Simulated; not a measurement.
**Ta: single-point calculation**

The run: single-point calculation of Ta (Fm-3m, 8 atoms in the cell). Method and program: DFT PBE, scalar-relativistic, plane waves, PAW, no spin polarisation.

The structure derives from an entry of the Crystallography Open Database. It belongs to a series of runs on one base structure; here: the host in the larger cell, on the changed cell's mesh.

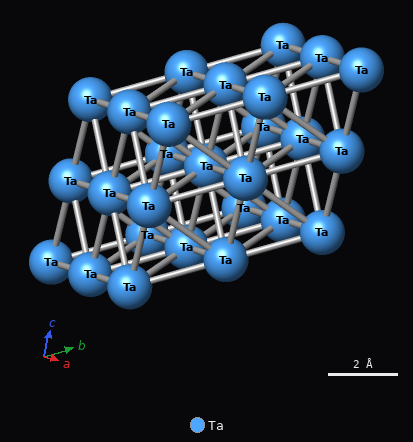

Fig. 1: The input geometry (ball-and-stick view of the cell of the calculation, seen slightly off an axis). Near neighbours in the crystal (not all of them lie inside the picture): Ta has 12 Ta at 2.99 Å.

### Summary

```json
{"quantity": "outcome", "value": "converged"}
{"quantity": "space group (tolerance 0.01 Å)", "value": "Fm-3m (225)"}
{"quantity": "electrons treated", "value": "104"}
{"quantity": "free energy", "value": "−79456.1352 eV"}
{"quantity": "Fermi energy", "value": "18.042 eV"}
{"quantity": "gap on the k-point mesh", "value": "none (metallic)"}
{"quantity": "pressure", "value": "0.06 GPa"}
{"quantity": "largest force (length of the vector)", "value": "under 0.001 eV/Å"}
{"quantity": "hardware", "value": "2 threads of Arm Neoverse V2, 24 GiB of memory available, shared host"}
{"quantity": "wall time", "value": "4.2 s (CPU time 8.1 s)"}
{"quantity": "peak memory", "value": "0.46 GiB"}
```

### Notes

Spin–orbit coupling is left out, which matters for Ta.

### Input
```yaml
crystal:
  lattice:
    - [0.0, 4.2225497071, 4.2225497071]
    - [4.2225497071, 0.0, 4.2225497071]
    - [4.2225497071, 4.2225497071, 0.0]
  atoms:
    - { symbol: Ta, position: [0.0, 0.0, 0.0] }
    - { symbol: Ta, position: [0.0, 0.0, 0.5] }
    - { symbol: Ta, position: [0.0, 0.5, 0.0] }
    - { symbol: Ta, position: [0.0, 0.5, 0.5] }
    - { symbol: Ta, position: [0.5, 0.0, 0.0] }
    - { symbol: Ta, position: [0.5, 0.0, 0.5] }
    - { symbol: Ta, position: [0.5, 0.5, 0.0] }
    - { symbol: Ta, position: [0.5, 0.5, 0.5] }
basis:
  ecutwfc: 420
kpoints:
  mp_grid: { grid: [6, 6, 6] }
hamiltonian:
  xc: pbe
scf:
  occupations: { method: gaussian, width: 0.1 }
output:
  forces: true
  stress: true
  eigenvalues: true
```

Run as:
```bash
dft run input.yaml --threads 2 --pin off --max-ram 5120MiB --backend cpu --events-out ev --progress --plain --runs-dir out
```

### Log
```
Engine: dft, aarch64-unknown-linux-gnu
Pseudopotentials: kind: paw
Pseudopotential: Ta, paw, valence charge 13, recommended cutoff 420 eV (normal), Ta.paw
Functional definition: PBE
  parameter kappa = 0.804
  parameter beta = 0.06672455060314922
  exchange = pbe_x(kappa = kappa, mu = beta*pi^2/3)
  correlation = pbe_c(beta = beta)
Crystal: 8 atoms, lattice volume = 150.575 Å³
Basis set: ecut = 420 eV, 2891 PW (Γ), exchange–correlation on 80×80×80 points (8 copies of the dense FFT grid, shifted against one another)
Bands: 63, of which v1, the nominal top of the filled ones, is band 52 counted from 1 (51 counted from 0)
Symmetry: 384 space group operations
Space group: Fm-3m (ITA 225), of the structure as read, at distance tolerance 5.3e-5 Å
k-points: 16 of 216
Non-local potential: Ta, projectors of the file, l = 0: 3, l = 1: 2, l = 2: 2, l = 3: 1
PAW form: soft (Blöchl's): semilocal exchange-correlation on the pseudo side does not see the compensation charge
PAW one-centre angular grid: Ta, 590 points (default); XC on 64 Gauss nodes
Initial density: superposition of atomic densities (neutral atoms: chi_scale 0, normalization atom), corrected by the library's trained network
Initial wavefunctions: pseudopotential atomic-orbital guess
Functional: x = pbe(κ = 0.804, μ = 0.2195149727645171), c = pbe(β = 0.06672455060314922)
SCF iter   1: F=—  HF=-79456.134287 eV  |F-HF|=—  |Δ(HF+E_count)|=         —  Δρ=2.89e-3  dr2=5.48e-3  ethr=1.77e-3  ⟨swp⟩=5.9  Hψ=3893  notcnv=0  defer=1
preconditioner: auto → Kerker (q_TF=auto, 2.565 Å⁻¹)  [metal: Δε(μ)=0.087 eV  Ē_g=3.706 eV  σ=0.100 eV  W_gap=0.46  n_scr=50 (ndim 8)  ℏωp=19.1 eV  f_vac=0.000  D(μ)=8.23/eV (n_scr^D=64)]
SCF iter   2: F=—  HF=-79456.134233 eV  |F-HF|=—  |Δ(HF+E_count)|=   5.43e-5  Δρ=1.78e-3  dr2=2.28e-3  ethr=5.27e-6  ⟨swp⟩=2.1  Hψ=1870  notcnv=0
SCF iter   3: F=—  HF=-79456.135278 eV  |F-HF|=—  |Δ(HF+E_count)|=   1.05e-3  Δρ=1.74e-4  dr2=7.34e-6  ethr=2.19e-6  ⟨swp⟩=2.4  Hψ=1392  notcnv=0
SCF iter   4: F=—  HF=-79456.135226 eV  |F-HF|=—  |Δ(HF+E_count)|=   5.24e-5  Δρ=3.26e-5  dr2=5.58e-7  ethr=7.06e-9  ⟨swp⟩=2.1  Hψ=1354  notcnv=0
iter 5 did not close the SCF: its close was put off for the readings that it lacked (scf_convergence_deferred on its scf_iter line)
SCF iter   5: F=-79456.135226 eV  HF=-79456.135226 eV  |F-HF|=2.75e-9  |Δ(HF+E_count)|=   5.62e-7  Δρ=3.87e-6  dr2=1.43e-8  ethr=5.36e-10  ⟨swp⟩=2.8  Hψ=1682  notcnv=0
SCF iter   6: F=-79456.135226 eV  HF=-79456.135226 eV  |F-HF|=2.62e-10  |Δ(HF+E_count)|=   4.64e-9  Δρ=6.52e-7  dr2=6.77e-10  ethr=1.38e-11  ⟨swp⟩=6.8  Hψ=3347  notcnv=0
SCF 1 converged in 6 iterations: F = -79456.135226 eV  dr2 = 6.77e-10
  greatest PAW one-centre occupation: 0.999 electrons in one spin orbital (limit 2), on the Ta atom at site 7 (counted from 0), in its partial waves of l = 0
SCF converged after 6 iterations
Free energy (F): -79456.135226 eV
Harris-Foulkes:  -79456.135226 eV  (|F-HF|=2.62e-10)
Internal energy: -79456.094187 eV  (E = F + TS)
E sigma→0 (E₀):  -79456.114707 eV
Entropy (-TS):   -0.041039 eV (-5.130 meV/atom)
Fermi energy:    18.042347 eV
--- Per-component energies (eV) ---
  E_band       = -924.838685
  E_kinetic    = 2917.746940
  E_local      = -4577.926262  (includes V_loc(G=0)·N_el)
  E_nonlocal   = 113.306574
  E_hartree    = 1574.952229
  E_xc         = -1744.317163
  E_vxc        = -1627.777238  (∫ρ·V_xc dr)
  E_paw        = -67170.465975  (= ΣΔE_a)
  E_vpaw       = -900.094321  (= ΣTr[D̂ρ^β])
  E_aug_tail   = 0.001349  (compensation charges beyond the density's cutoff)
  E_ewald      = -10569.391879
  E_smearing   = -0.041039  (= −TS)
  E_closure    = 0.000000  (closes the sum)
  Σ components = -79456.135226   (vs F -79456.135226, Δ=0.00e0)
--- Forces (eV/Å), atoms counted from 1 ---
  atom   1  Ta     0.00000000     0.00000000    -0.00000000
  atom   2  Ta     0.00000000     0.00000000    -0.00000000
  atom   3  Ta     0.00000000    -0.00000000     0.00000000
  atom   4  Ta     0.00000000    -0.00000000     0.00000000
  atom   5  Ta     0.00000000     0.00000000     0.00000000
  atom   6  Ta     0.00000000    -0.00000000     0.00000000
  atom   7  Ta     0.00000000    -0.00000000     0.00000000
  atom   8  Ta     0.00000000     0.00000000     0.00000000
  max |Σ_I F_I| component: 2.58e-28 eV/Å
--- Stress (GPa, compression-positive) ---
        0.058102       0.000000       0.000000
       -0.000000       0.058102      -0.000000
       -0.000000      -0.000000       0.058102
  P = ⅓ Tr σ = 0.0581 GPa (0.581 kbar)
--- Band table (eV; the first three rows and the last of 16) ---
  k-point 0: bands = ["-49.4853", "-49.3979", "-49.3979", "-49.3979", "-49.3979", "-49.3691", "-49.3691", "-49.3691", "-16.5030", "-16.5030", "-16.5030", "-16.5030", "-16.4390", "-16.4390", "-16.4390", "-15.8561", "-15.8561", "-15.8561", "-15.8561", "-15.8561", "-15.8561", "-15.6271", "-15.6271", "-15.6271", "-15.6271", "-15.6271", "-15.6271", "-15.6271", "-15.6271", "-15.4926", "-15.4926", "-15.4926", "9.9901", "13.4901", "13.4901", "13.4901", "13.4901", "13.7182", "13.7182", "13.7182", "14.7629", "14.7629", "14.7629", "18.3164", "18.3164", "18.3164", "18.3164", "18.3164", "18.3164", "18.3164", "18.3164", "18.5411", "18.5411", "18.5411", "18.7607", "18.7607", "18.7607", "18.7607", "20.9650", "20.9650", "20.9650", "21.5337", "21.5337"]
  k-point 1: bands = ["-49.4795", "-49.4038", "-49.3960", "-49.3960", "-49.3960", "-49.3711", "-49.3711", "-49.3711", "-16.4744", "-16.4744", "-16.4744", "-16.4393", "-16.4075", "-16.4075", "-16.4075", "-15.8802", "-15.8802", "-15.8802", "-15.8411", "-15.8411", "-15.8411", "-15.6705", "-15.6705", "-15.6705", "-15.6428", "-15.6428", "-15.6428", "-15.6183", "-15.6183", "-15.5648", "-15.5018", "-15.5018", "10.2648", "13.3990", "13.7302", "13.7302", "13.7302", "13.8991", "13.8991", "13.8991", "14.9348", "14.9348", "14.9348", "17.8011", "17.8011", "17.8011", "18.2790", "18.3070", "18.4165", "18.4165", "18.5545", "18.5545", "18.5545", "18.6352", "18.6352", "18.6352", "18.6699", "18.6699", "20.2076", "20.2076", "20.2076", "21.4104", "21.4104"]
  k-point 2: bands = ["-49.4636", "-49.4199", "-49.3907", "-49.3907", "-49.3907", "-49.3763", "-49.3763", "-49.3763", "-16.4016", "-16.4016", "-16.4016", "-16.3414", "-16.3414", "-16.3414", "-16.2627", "-15.9235", "-15.9235", "-15.9235", "-15.7999", "-15.7999", "-15.7999", "-15.7809", "-15.7809", "-15.7809", "-15.7584", "-15.6854", "-15.6854", "-15.6854", "-15.5940", "-15.5940", "-15.5267", "-15.5267", "11.0269", "12.9698", "14.3273", "14.3273", "14.3273", "14.3574", "14.3574", "14.3574", "15.4203", "15.4203", "15.4203", "16.9014", "16.9014", "16.9014", "17.5452", "17.7955", "18.0839", "18.0839", "18.0839", "18.6777", "18.6777", "18.7906", "18.7906", "18.7906", "18.9263", "18.9263", "19.2531", "19.2531", "19.2531", "21.2562", "21.2562"]
  k-point 15: bands = ["-49.4234", "-49.4234", "-49.4127", "-49.4127", "-49.3835", "-49.3835", "-49.3728", "-49.3728", "-16.2361", "-16.2361", "-16.1938", "-16.1938", "-16.1505", "-16.1505", "-16.1235", "-16.1235", "-16.0495", "-16.0495", "-16.0382", "-16.0382", "-15.8092", "-15.8092", "-15.7995", "-15.7995", "-15.7099", "-15.7099", "-15.7034", "-15.7034", "-15.6450", "-15.6450", "-15.6110", "-15.6110", "13.0116", "13.0116", "13.7350", "13.7350", "15.5987", "15.5987", "15.6042", "15.6042", "16.3226", "16.3226", "16.3972", "16.3972", "16.4865", "16.4865", "16.6680", "16.6680", "16.9574", "16.9574", "16.9853", "16.9853", "17.7989", "17.7989", "18.3846", "18.3846", "20.1290", "20.1290", "20.2948", "20.2948", "20.3701", "20.3701", "20.5195"]
```

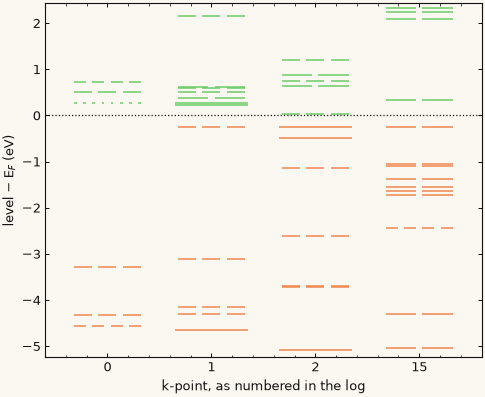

Fig. 2: Kohn–Sham levels near the Fermi level (dotted) at the few k-points that the log prints; levels within 0.02 eV of each other stand side by side. The system is metallic on the full mesh.
